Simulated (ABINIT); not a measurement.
# Bands of RuP₂ along high-symmetry lines

RuP₂, orthorhombic, space group Pnnm (No. 58), a = 5.117 Å, b = 5.891 Å and c = 2.871 Å. The bands below were calculated in ABINIT with the LDA functional (a plane-wave cutoff of 1088 eV). Dots are the computed points. Zero is the top of the valence band.

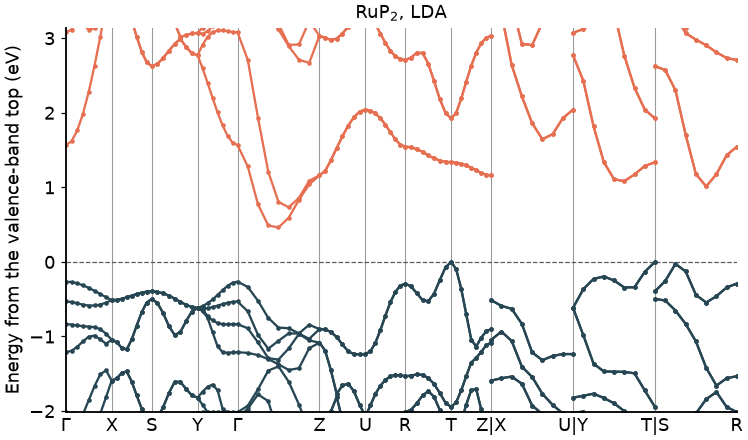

Along this path the valence-band top lies at T and the conduction-band bottom between Z and Γ (about 50 % of the way from Z). That makes an indirect gap of 0.46 eV. Vertical transitions start at 1.24 eV, between Γ and Z (about 38 % of the way from Γ). LDA as a rule gives too small a gap, so the measured one is probably larger. Spin–orbit coupling isn't included.

| point | highest filled (eV) | lowest empty (eV) | difference (eV) |
| --- | --- | --- | --- |
| Γ | −0.27 | 1.57 | 1.83 |
| X | −0.51 | 3.81 | 4.33 |
| S | −0.40 | 2.62 | 3.02 |
| Y | −0.62 | 2.77 | 3.39 |
| Z | −0.90 | 1.16 | 2.06 |
| U | −1.24 | 2.04 | 3.28 |
| R | −0.29 | 1.54 | 1.84 |
| T | 0.00 | 1.34 | 1.34 |

Some of these levels lie outside the frame of the plot.

Measured cost of this study's runs, whether or not they are used above (ABINIT, LDA, P2Ru, 6 atoms, cutoff 40 Ha), all on 8 MPI ranks of AMD EPYC 9R45 (Zen 5), shared host:

| run | k-mesh | wall time |
| --- | --- | --- |
| SCF | 4×4×8 | 31 s |
| bands | – | 38 s |

Each time is that of one step. Some steps read the files of earlier runs, which need not all be listed here.
